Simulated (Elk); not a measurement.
# CdI2: what the settings do to the optical spectrum

Aim: to see which settings the spectrum of CdI2 depends on, and what each costs. The cell comes from an older database entry, whose edges can differ from later determinations, mostly by under a per cent.

Main program and level: Elk 11.2.3 (patched build); DFT, PBE, all-electron APW+lo, Dirac cores, scalar-relativistic bands, independent-particle optical response without local fields.

## 1. The starting structure

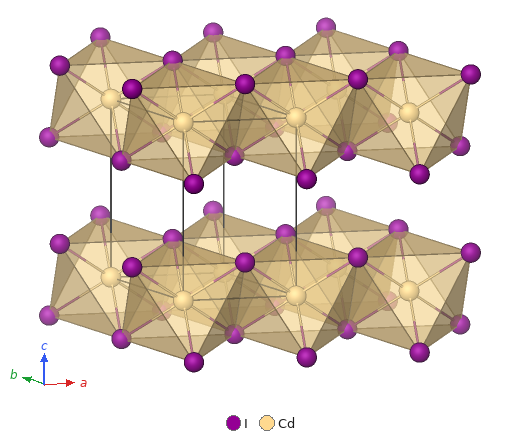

The cell as given, from a free direction (iodine purple, cadmium orange). 2×1×1 cells are drawn. Some periodic images of atoms are drawn too.

As a file:

```cif
data_structure
_symmetry_space_group_name_H-M 'P 1'
_symmetry_Int_Tables_number 1
_cell_length_a 4.2440
_cell_length_b 4.2440
_cell_length_c 6.8590
_cell_angle_alpha 90.000
_cell_angle_beta 90.000
_cell_angle_gamma 120.000
_cell_volume 106.99
loop_
_atom_site_label
_atom_site_type_symbol
_atom_site_fract_x
_atom_site_fract_y
_atom_site_fract_z
_atom_site_occupancy
I1 I 0.66667 0.33333 0.75080 1
I2 I 0.33333 0.66667 0.24920 1
Cd3 Cd 0.00000 0.00000 0.00000 1
```

## 2. Ground state

The self-consistent density comes first; it also tells whether there is a gap, which decides the occupations and the need for a Drude term.

This step: DFT, PBE, all-electron APW+lo, Dirac cores, scalar-relativistic bands, ground state (Elk 11.2.3 (patched build)).

File elk.in:

```
tasks
  0
  120

xctype
  20

nempty
  14

lorbcnd
  .true.

rgkmax
  7.0

swidth
  0.0018375

maxscl
  100

epsengy
  1e-05

sppath
  './'

avec
  8.019997672954 0.000000000000 0.000000000000
  -4.009998836477 6.945521723070 0.000000000000
  0.000000000000 0.000000000000 12.961631488808

atoms
  2
  'I.in'
  2
  0.666666666667 0.333333333333 0.750800000000   0.000 0.000 0.000
  0.333333333333 0.666666666667 0.249200000000   0.000 0.000 0.000
  'Cd.in'
  1
  0.000000000000 0.000000000000 0.000000000000   0.000 0.000 0.000

ngridk
  9 9 5
```

Run with:

```bash
> OMP_NUM_THREADS=4 elk
```

Numbers of over 12 decimals in the logs are rounded to 6 here.

What it wrote:

```text
┌─────────────────────────┐
│ Elk code version 11.2.3 │
└─────────────────────────┘

All units are atomic (Hartree, Bohr, etc.)

┌─────────────────────────────────────────────────┐
│ Ground-state run starting from atomic densities │
└─────────────────────────────────────────────────┘

Lattice vectors :
   8.019997673       0.000000000       0.000000000
  -4.009998836       6.945521723       0.000000000
   0.000000000       0.000000000       12.96163149

Reciprocal lattice vectors :
  0.7834397918      0.4523191747      -0.000000000
[...]
atom 2                    :    50.93394434     (  0.2001781216E-03)
  species : 2 (Cd)
   atom 1                    :    46.49489792     (  0.2412638869E-03)
 total in muffin-tins        :    148.3627866
 total calculated charge     :    153.9988525
 total charge                :    154.0000000
 error                       :   0.1147453323E-02

┌──────────────────────────────┐
│ Self-consistent loop stopped │
└──────────────────────────────┘

Warning : core states of species 1 leak from the muffin-tin :   0.2001781216E-03

Warning : core states of species 2 leak from the muffin-tin :   0.2412638869E-03

Wrote STATE.OUT
[key lines of the parts left out:]
total energy                :     -19834.201466965
```

Wall time 28 s (4 threads of Arm Neoverse V1, shared host); peak memory 0.15 GiB; 1.7 min of CPU time.

Read-outs, printed or worked out from the files:

```
total energy           : -19834 Ha
Fermi energy           : 3.398 eV
DOS at the Fermi level : 2.01e-9 states/eV/cell
gap on the k-mesh      : 2.344 eV
direct gap on the mesh : 2.624 eV
```

There is a gap, 2.34 eV on this mesh (points off the mesh can give less), so no carriers' term is needed.

## 3. Independent particles

With the density converged, the vertical transitions are summed over the zone.

This step: DFT, PBE, all-electron APW+lo, Dirac cores, scalar-relativistic bands, independent-particle optical response without local fields (Elk 11.2.3 (patched build)).

elk.in: that of step 2 with these lines changed.

```diff
@@ -1,4 +1,7 @@
 tasks
-  0
-  120
+  121
+
+optcomp
+  1 1
+  3 3
 
@@ -17,9 +20,7 @@
 swidth
-  0.0018375
+  0.0036749
 
-maxscl
-  100
-
-epsengy
-  1e-05
+wplot
+  400 100 0
+  0.0 0.80849
```

Run with:

```bash
> OMP_NUM_THREADS=4 elk
```

What it wrote:

```text
┌─────────────────────────────────┐
│ Elk code version 11.2.3 started │
└─────────────────────────────────┘

Info(readinput): the functional depends on the density's gradient
 muffin-tin radial points multiplied by    2.00000
 (not where nrmtscf is given)

┌────────────────────┐
│ Current task : 121 │
└────────────────────┘

Info(dielectric):
 dielectric tensor written to EPSILON_ij.OUT
 optical conductivity written to SIGMA_ij.OUT
 for components
  i = 1, j = 1
  i = 3, j = 3

┌──────────────────┐
│ Elk code stopped │
└──────────────────┘
```

Elapsed: 3.5 s, on 4 threads; peak memory 0.05 GiB.

Numbers from this step:

```
electronic dielectric constant ε∞, mean over x, y and z (by symmetry where fewer were run) : 5.951
main peak of Im epsilon, first axis                                                        : 5.823 eV
centre of weight of the strongest loss peak in the window                                  : 17.26 eV
```

The Im ε has structure finer than the step of the table below, so its rows give means over 2 eV, whole bins alone (the curve runs from 0 to 21.9 eV). Peaks (eV: height): E ∥ x 3.9: 8.90, 5.2: 8.99, 5.8: 10.4; E ∥ z 3.5: 5.97, 5.6: 10.8, 6.7: 9.23, 8.2: 4.66.

Values under the direct gap are tails of Lorentzian lines. The Im ε by photon energy; means over each step:

```tsv
photon energy (eV)	E ∥ x	E ∥ z
2	0.358	0.516
4	5.88	4.42
6	7.22	8.06
8	4.49	4.45
10	2.20	2.18
12	1.20	1.24
14	0.943	0.948
16	0.516	0.504
18	0.427	0.422
20	0.325	0.350
```

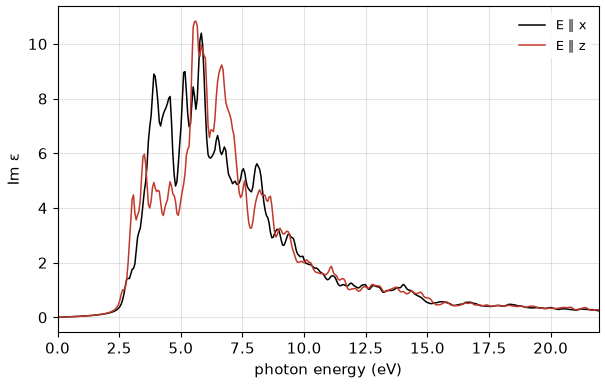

Im ε, plotted against photon energy.

## 4. RPA with local fields

The induced potential is part of this response.

This step: DFT, PBE, all-electron APW+lo, Dirac cores, scalar-relativistic bands, RPA, optical limit (Elk 11.2.3 (patched build)).

elk.in: that of step 3 with these lines changed.

```diff
@@ -1,3 +1,9 @@
 tasks
-  121
+  320
+
+fxctype
+  1
+
+gmaxrf
+  2.2
```

Run with:

```bash
> OMP_NUM_THREADS=4 elk
```

What it wrote:

```text
┌─────────────────────────────────┐
│ Elk code version 11.2.3 started │
└─────────────────────────────────┘

Info(readinput): the functional depends on the density's gradient
 muffin-tin radial points multiplied by    2.00000
 (not where nrmtscf is given)

┌────────────────────┐
│ Current task : 320 │
└────────────────────┘
```

Elapsed: 23 min, on 4 threads; peak memory 0.17 GiB.

The run was cut off at its time limit.

## 5. ALDA kernel

ALDA on top of RPA lets exchange and correlation respond too.

This step: DFT, PBE, all-electron APW+lo, Dirac cores, scalar-relativistic bands, linear-response TDDFT with the ALDA kernel, optical limit (Elk 11.2.3 (patched build)).

elk.in: that of step 4 with these lines changed.

```diff
@@ -4,3 +4,3 @@
 fxctype
-  1
+  3
```

Run with:

```bash
> OMP_NUM_THREADS=4 elk
```

What it wrote:

```text
┌─────────────────────────────────┐
│ Elk code version 11.2.3 started │
└─────────────────────────────────┘

Info(readinput): the functional depends on the density's gradient
 muffin-tin radial points multiplied by    2.00000
 (not where nrmtscf is given)

Info(elk): several copies of Elk may be running in this path
(this could be intentional, or result from a previous crash,
 or arise from an incorrect MPI compilation)

┌────────────────────┐
│ Current task : 320 │
└────────────────────┘
```

It took 23 min on 4 threads; peak memory 0.17 GiB.

The run was cut off at its time limit.

## 6. Outcome

| Property | Result |
| --- | --- |
| electronic dielectric constant ε∞, mean over x, y and z (by symmetry where fewer were run) (independent particles) | 5.95 |
| main peak of Im epsilon, first axis | 5.82 eV |
| centre of weight of the strongest loss peak in the window, first axis | 17.3 eV |

On the mesh the gap is 2.34 eV and the least direct gap 2.62 eV, so on this mesh the band edges lie at different points. Excitons and phonon-assisted transitions are missing, and so are local fields; PBE gaps are as a rule too small, which pulls the onset down and ε∞ up. Spin-orbit coupling is left out although heavy atoms are present. The sum runs over mesh points, so small or evenly spaced maxima can still be ripples of the mesh. Besides steps told in other documents, this task had 2 steps that ran out of time; those not told in a step above aren't shown.

[Machine, clock and banner lines and Python warnings are left out of the logs.]

[Logs are printed without paths, hosts, clocks, repeated set-up lines and the standing remarks that a program may print on its own settings, such as how far it seeks lower states.]

[Hosts, paths, dates, database ids (printed as entryN), source tags and the programs' standing remarks are cut or masked in the printed files.]
